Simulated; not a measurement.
# Counting the atoms in a cell of LaP

LaP in the cubic space group Fm3̄m; a = 5.910 Å. The picture shows the structure after relaxing cell and atoms with PBEsol with D3(BJ) dispersion.

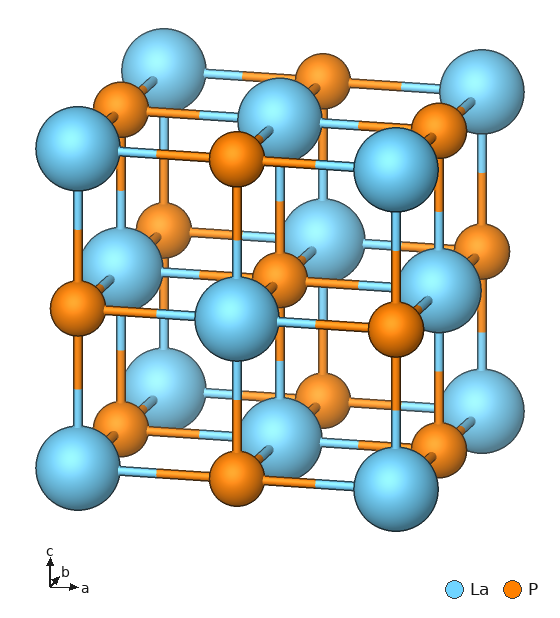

An atom on a face belongs half to this cell, one on an edge a quarter and one at a corner an eighth, since the neighbouring cells share it. That gives:

| element | place | drawn | share of each | atoms |
| --- | --- | --- | --- | --- |
| La | at a corner | 8 | 1/8 | 1 |
| La | on a face | 6 | 1/2 | 3 |
| P | on an edge | 12 | 1/4 | 3 |
| P | inside | 1 | 1 | 1 |

So the cell holds 4 La and 4 P, which is four formula units of LaP.

Its volume is 206.39 Å³ and the atoms in it weigh 679.52 u, so the density is 679.52 × 1.6605 / 206.39 = 5.47 g/cm³.

The relaxed cell's volume is 5.6 % smaller than the measured one.

Measured cost: 2.7 s on 4 threads of Arm Neoverse V2, shared host (cell relaxation, PBEsol-D3(BJ), LaP, 2 atoms, k-mesh 10×10×10, cutoff 420 eV).
